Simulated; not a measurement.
# P_Ga in GaN (P6_3mc), charge −1, part 2 of 2

How does the lattice of GaN (P6_3mc) respond to P_Ga at charge −1, and which states lie at the filling edge? The model is a cell of 72 host atoms with 1 Ga taken out and 1 P put in.

Plane-wave PAW DFT, r2SCAN; relaxation and single points of a defect supercell at fixed charge in a uniform background.

So far: The starting structure; Relaxation, r2SCAN.

## Step 2: Relaxation, r2SCAN (continued)

Level of this step: plane-wave PAW DFT, r2SCAN; relaxation of all atoms of a defect supercell at fixed charge in a uniform background; PAW set soft_1.

The steps of the relaxation:

```
step  energy less that of the first step (eV)  largest force component (eV/Å)
   1                                   0.0000                          1.6784
   2                                  -1.3201                          1.2746
   3                                  -2.2842                          1.1718
   4                                  -2.6191                          0.7627
   5                                  -2.8580                          0.5194
   6                                  -2.9786                          0.5725
   7                                  -2.9795                          0.6704
   8                                  -3.0372                          0.2567
   9                                  -3.0496                          0.0404
  10                                  -3.0504                          0.0492
  11                                  -3.0559                          0.1066
  12                                  -3.0671                          0.2128
  13                                  -3.0918                          0.4116
  14                                  -3.0913                          0.7608
  15                                  -3.1804                          0.1540
  16                                  -3.1918                          0.1442
  17                                  -3.1938                          0.1169
  18                                  -3.1944                          0.0376
  19                                  -3.1947                          0.0090
```

Relaxation step 14 was tried and not accepted.

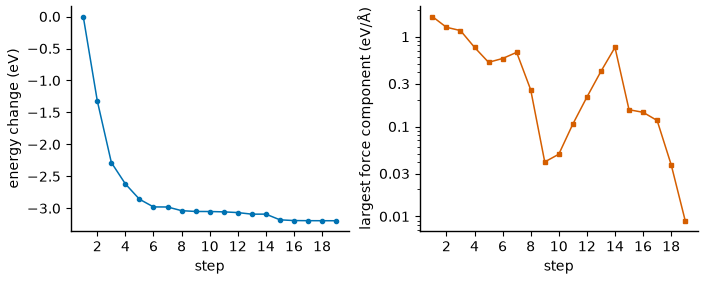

Energy and largest force along the relaxation.

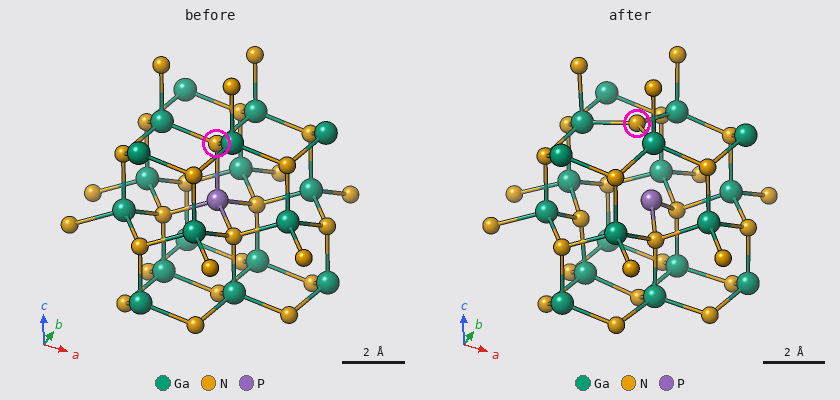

Before and after: the atoms that start within 5 Å of the centre. N40, which moves most, is ringed if it is among them.

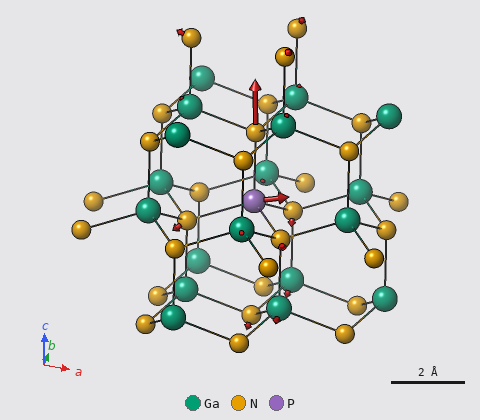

Displacements in the relaxation from the typed sites near the centre, exaggerated, the mean shift taken out; the longest in the cell stands for 0.79 Å.

The atoms that moved most (Å, from the sites as typed, ahead of the random displacement, the mean shift of all atoms taken out):

```
atom      dx      dy      dz  length
 N40  -0.020  -0.015   0.788   0.788
 P34   0.379   0.215   0.077   0.442
Ga38  -0.028  -0.014  -0.265   0.267
 N11  -0.124  -0.066  -0.111   0.180
 N15  -0.121  -0.064   0.065   0.152
 N43   0.038  -0.071  -0.123   0.146
 N35  -0.026   0.076  -0.122   0.146
Ga41  -0.006  -0.050  -0.131   0.141
```

The largest force component ends at 0.0090 eV/Å, within the tolerance of 0.02 eV/Å. The energy fell by 3.19 eV, counted from the randomly displaced start.

Neighbours of P34 at the end:

```
atom  distance (Å)
 N35         1.796
 N43         1.797
 N11         2.552
 N40         2.704
Ga66         2.800
Ga58         2.803
Ga37         3.075
Ga45         3.080
```

Among the bonds that opened: N40–P34 1.95 to 2.70 Å.

## Step 3: Single point on the relaxed structure

The relaxed structure is kept and the sampling changed to a 2×2×2 shifted mesh. This run also reports how far each state near the gap is spread, and the spin density at the nuclei.

The sampling is now a 2×2×2 shifted mesh.

File qm1_M1.point/input.yaml:

```yaml
crystal:
  checkpoint: "../qm1_M1.relax.run"
  host: checkpoint
total_charge: -1
basis:
  ecutwfc: 500
  xc_grid: 2
hamiltonian:
  xc: r2scan
  pseudopotentials: { kind: paw, paw: { folder: soft_1 } }
kpoints:
  mp_grid: { grid: [2, 2, 2], shift: [0.5, 0.5, 0.5] }
magnetization:
  spin_polarized: true
  initial_magnetization: 1
  spin_locking: { lock_magnetization: hard }
scf:
  occupations: { method: fermi_dirac, width: 0.01 }
  max_iter: 80
output:
  forces: true
  eigenvalues: true
  charged_corrections:
    epsilon: [5.83, 5.83, 6.02]
    static_epsilon: [10.1, 10.1, 11.19]
    defect_position: [0.444444, 0.555556, 0.499553]
  eigenstates: { localisation: true }
  populations: true
  efg: {}
checkpoint:
  read: "../qm1_M1.relax.run"
  write: "../qm1_M1.point.run"
  compress: false
  write_wavefunctions: false
  write_every: 100000
```

The run is started by

```bash
$ dft run input.yaml --threads 8 --pin off --max-ram 15073MiB --backend cpu --events-out ev --progress --plain --runs-dir out
```

Numbers of over 12 decimals in the logs are rounded to 6 here.

The program printed:

```text
[...]
crystal.checkpoint: the structure is that of <dir>, a `relax` run, at its step 19: its result, under r2scan at a charge of -1 e; 72 atoms read, 0 with a starting moment; crystal.structure_sha256 for this input is
[...]
Crystal: 72 atoms, lattice volume = 818.845 Å³
Basis set: ecut = 500 eV, 20899 PW (Γ), exchange–correlation on 144×144×160 points (8 copies of the dense FFT grid, shifted against one another)
Bands: 393, of which v1, the nominal top of the filled ones, is band 321 counted from 1 (320 counted from 0)
Symmetry: 1 space group operations
[...]
k-points: 4 of 8 (time reversal used)
[...]
Stability of the state it starts from, as read at its close in the collinear treatment: not read, because the mixer in use, unlike msr1, does not test its closes by its own steps (another_mixer); its run was given moments
Starting moments: Σ|m| = 1 μB on 72 of 72 sites; this step starts from the density that it was given
[...]
SCF iter  11: F=-147302.077244 eV  HF=-147302.077244 eV  |F-HF|=7.86e-10  |Δ(HF+E_count)|=   9.02e-9  Δρ=6.63e-7 (↑6.63e-7 ↓6.59e-7)  dr2=7.44e-9  dr2_τ=6.69e-11  dr2_m=2.70e-10  M=1.000 μB ∫|m|=1.173 μB  ethr=4.84e-12  ⟨swp⟩=3.1  Hψ=7039  notcnv=0
SCF 1 converged in 11 iterations: F = -147302.077244 eV  dr2 = 7.44e-9
[...]
this state was not tested for a lower state beside it, because the mixer in use, unlike msr1, does not test its closes by its own steps (another_mixer; see scf.mixing.algorithm and scf.lower_state_search)
SCF converged after 11 iterations
Magnetization: 1.0000 μB (321.0000 up, 320.0000 down)
Absolute magnetization: 1.1765 μB (∫|ρ↑−ρ↓|, with the PAW one-centre terms)
[...]
Per-site moments (μB) at R_I (Å): [(1.3357342155292917e-6, 0.795885), (5.585215877333442e-5, 0.776400), (0.00111773, 0.797144), [... 69 left out ...]
Free energy (F): -147302.077244 eV
[...]
Internal energy: -147302.077244 eV  (E = F + TS)
E sigma→0 (E₀):  -147302.077244 eV
Fermi energy:    12.246709 (↑ 12.257127, ↓ 11.725431) eV
[...]
--- Forces (eV/Å), atoms counted from 1 ---
  atom   1  Ga    -0.01949692     0.00348563     0.00692875
  atom   2  Ga    -0.04222875    -0.00867893    -0.03109773
  [... 7 atoms left out ...]
  atom  10  Ga     0.02314541    -0.02720038     0.00221944
  atom  11  N      0.02380608    -0.02427182     0.02947552
  [... 14 atoms left out ...]
  atom  26  Ga     0.00178458    -0.04587913     0.00289896
  [... 7 atoms left out ...]
  atom  34  P     -0.03725001     0.00684776    -0.16946735
  atom  35  N     -0.07319771     0.03138799     0.04238312
  [... 4 atoms left out ...]
  atom  40  N     -0.03950340     0.03734563     0.09677630
  [... 1 atom left out ...]
  atom  42  Ga    -0.00770447     0.00962049     0.01096160
  atom  43  N      0.13307224    -0.01673015     0.09460152
  [... 22 atoms left out ...]
  atom  66  Ga    -0.00261882     0.03300683    -0.02906745
  [... 6 atoms left out ...]
  max |Σ_I F_I| component: 2.05e-3 eV/Å
--- PAW observables at the nuclei: V_zz in 10²¹ V/m², potentials from the cell's mean, atoms counted from 1 ---
  [... 2 lines on atoms farther from the defect left out ...]
  atom   2  Ga V_zz =    -5.610562   η = 0.0976   by run symmetry: allowed
            electrostatic potential = -4135.353901 V   contact ρ = 191345.340177 e/Å³   contact ρ_s (e/Å³): all electrons -0.149480, valence -0.147440
  [... 14 lines on atoms farther from the defect left out ...]
  atom  10  Ga V_zz =    -5.468284   η = 0.1220   by run symmetry: allowed
[...]
atom  11  N  V_zz =    -2.370998   η = 0.2056   by run symmetry: allowed
[...]
atom  26  Ga V_zz =    +3.218024   η = 0.8977   by run symmetry: allowed
[...]
atom  34  P  V_zz =    +8.619685   η = 0.6705   by run symmetry: allowed
[...]
atom  35  N  V_zz =    +2.726794   η = 0.2150   by run symmetry: allowed
[...]
atom  40  N  V_zz =    -4.801014   η = 0.1073   by run symmetry: allowed
[...]
atom  42  Ga V_zz =    +3.266937   η = 0.9123   by run symmetry: allowed
[...]
atom  43  N  V_zz =    +2.739577   η = 0.2178   by run symmetry: allowed
[...]
atom  66  Ga V_zz =    +3.350478   η = 0.4304   by run symmetry: allowed
[...]
F Makov-Payne    = n/a  (the rows are of the electrons' constant alone; dft place-levels tells what screens the charge)
[...]
--- Band table (eV; the first three rows and the last of 8) ---
[...]
[... further k-points left out ...]
--- Löwdin populations: 72 sites ---
  site symbol       q [e]    m [muB]
     0     Ga     12.1581    -0.0000
     1     Ga     12.1683    -0.0036
  [... 7 atoms left out ...]
     9     Ga     12.1678    -0.0039
    10      N      5.8309     0.1799
  [... 14 atoms left out ...]
    25     Ga     12.1560     0.0045
  [... 7 atoms left out ...]
    33      P      4.3256     0.5605
    34      N      5.7681     0.0470
  [... 4 atoms left out ...]
    39      N      5.8609    -0.0042
  [... 1 atom left out ...]
    41     Ga     12.1556     0.0043
    42      N      5.7676     0.0473
  [... 22 atoms left out ...]
    65     Ga     12.1876     0.0202
  [... 6 atoms left out ...]
  spilling = 0.001966 (of n_electrons = 641.000000)
```

The job ended after 3.9 min (8 threads of Arm Neoverse V2, shared host; peak memory 11 GiB; 31 min of CPU time).

Under r2SCAN at a 2×2×2 shifted mesh the largest force component on this structure is 0.17 eV/Å, so it isn't at rest in these settings.

States next to the filling edge at the first k-point, on the run's own zero (eigenstates.tsv). The participation number counts the atoms that a state is spread over, of 72; bands count from 0.

```
spin  band  energy (eV)  occupation  participation  largest share on  share
down   314        8.882        1.00           39.3               N47   0.06
down   315        8.956        1.00           36.5               N11   0.07
down   316        9.109        1.00           36.8               N39   0.07
down   317        9.171        1.00           34.3               N15   0.08
down   318        9.335        1.00           10.8               N11   0.25
down   319       10.753        1.00            5.9               N40   0.34
down   320       12.958        0.00            6.8               P34   0.35
down   321       13.366        0.00           53.5               P34   0.07
down   322       13.878        0.00           49.7               P34   0.07
down   323       14.114        0.00           32.2               P34   0.11
down   324       14.248        0.00           61.2              Ga26   0.03
  up   315        8.929        1.00           36.7               N11   0.06
  up   316        9.055        1.00           30.8               N11   0.08
  up   317        9.152        1.00           33.8               N15   0.08
  up   318        9.203        1.00           26.8               N11   0.10
  up   319       10.542        1.00            5.7               N40   0.37
  up   320       11.793        1.00            4.7               P34   0.41
  up   321       13.304        0.00           64.8               P34   0.03
  up   322       13.841        0.00           45.3               P34   0.08
  up   323       13.978        0.00           21.5               P34   0.16
  up   324       14.234        0.00           62.5              Ga26   0.03
  up   325       14.312        0.00           52.9               P34   0.07
```

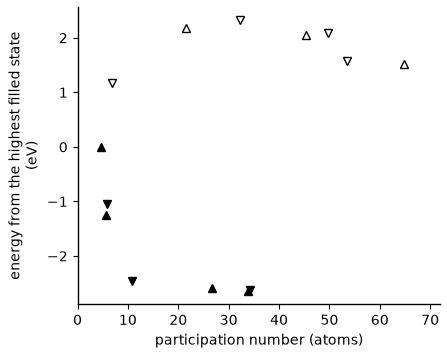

States next to the filling edge at the first k-point: energy against spread. Filled marks are occupied, open marks empty; triangles up and down are the spins.

Under r2SCAN at the first k-point of a 2×2×2 shifted mesh, the highest filled state is spin up, spread over 5 of 72 atoms, and the lowest empty one, 1.17 eV above it, is spin down, spread over 7 of 72 atoms.

Löwdin populations of the atoms near the centre, and their excess over far atoms of the same element, which can also hold differences between inequivalent host sites (the log counts sites from 0):

```
atom  distance from the centre (Å)  electrons  excess
 P34                          0.44      4.326       -
 N43                          1.92      5.768  -0.063
 N35                          1.93      5.768  -0.063
 N11                          2.12      5.831   0.000
 N40                          2.74      5.861   0.030
Ga26                          3.14     12.156  -0.002
Ga42                          3.14     12.156  -0.003
 Ga2                          3.16     12.168   0.010
```

The largest moments in the atoms' spheres: P34 0.16, N11 0.14, N35 0.04, N43 0.04, N59 0.01, N72 0.01 μB.

Isotropic hyperfine couplings from the contact spin densities (Fermi contact term with core polarisation, no dipolar part), the largest:

```
atom  isotope  distance from the centre (Å)  contact spin density (e/Å³)  A (MHz)
 P34      31P                          0.44                         1.89    507.7
 N11      14N                          2.12                         1.31     62.7
Ga53     69Ga                          5.51                        0.235     37.5
Ga61     69Ga                          5.51                        0.226     36.1
Ga26     69Ga                          3.14                        0.221     35.2
Ga42     69Ga                          3.14                        0.205     32.6
Ga10     69Ga                          3.17                       -0.164    -26.2
 Ga2     69Ga                          3.16                       -0.149    -23.8
Ga33     69Ga                          3.26                        0.127     20.2
Ga41     69Ga                          3.26                        0.124     19.8
```

From the caveats of place-levels on the r2SCAN run of this state at a 2×2×2 shifted mesh, each cut to its opening words:

- charge −1 (1 μB): it parts from the run at its places by a charge that spreads by about 1.6 Å along one vector (1.4 Å or more is wide), by its potential at epsilon [5.83, 5.83, [...]
- charge −1 (1 μB): a band-filling correction moves a carrier to the host's band edge, which changes its energy by -0.114 eV
- charge −1 (1 μB): its alignment with the host at atomic sites is doubtful: the mean over the far sites moves by +0.0520 eV from their farther parts to their nearer, more than [...]
- charge −1 (1 μB): the far atoms show a dipole or second moment of the defect's charge, for which the correction takes or leaves out 0.058 eV: further moments aren't read, and [...]
- charge −1 (1 μB): flagged: stability check not made

## Step 4: What came out

```json
{"charge": "−1", "total moment": "1.00 μB, locked in the input", "energy gained in the first finished relaxation of this state as set up": "3.19 eV, from the randomly displaced start", "largest displacement from the ideal sites": "0.79 Å", "neighbours of P34": "N 1.80, N 1.80, N 2.55, N 2.70, Ga 2.80, Ga 2.80 Å", "move of P34 off its site": "0.44 Å", "highest filled state at the first k-point": "spin up, spread over 5 of 72 atoms", "lowest empty state at the first k-point": "1.17 eV above it, spin down, spread over 7 of 72 atoms"}
```

**Reading.** At charge −1 the cell relaxes by 3.19 eV from its start (a figure that depends in part on that start) in its first finished relaxation; after the last one (r2SCAN) atoms stand up to 0.79 Å from the ideal sites; at the first k-point the highest filled state is spread over 5 of 72 atoms and the lowest empty one lies 1.17 eV above it. place-levels (r2SCAN) holds charge −1 at 1 μB, and puts (0/−1) at 3.58 eV (with band filling) above the valence top, with a gap of 2.35 eV. The energy fell by 3.195 eV from the randomly displaced start; against the sites as typed, N40 ends farthest off, by 0.79 Å, once the mean shift is taken out. Against a neutral run at the same places, place-levels reads the difference in charge as wide (1.56 Å where it is widest against the cell, wide from 1.43 Å); the carrier so read can be that of either run. Under r2SCAN at a 2×2×2 shifted mesh, the place-levels run that reads this state adds a band-filling term of -0.11 eV, which it does where it finds carriers beyond a band edge of the host. Keep in mind: r2SCAN makes the gap too small and tends to spread out bound carriers; force components of up to 0.17 eV/Å remain in a run at the final settings.

[Logs are printed without paths, hosts, clocks, repeated set-up lines and the standing remarks that a program may print on its own settings, such as how far it seeks lower states.]

[Hosts, paths, dates, database ids (printed as entryN), source tags and the programs' standing remarks are cut or masked in the printed files.]

[A defect's name tells the site on which it was built; relaxed atoms can leave that site.]

[For some hosts the program warned that the k-mesh of the response run may be too coarse for force constants and the static dielectric constant; such warnings are not shown here.]
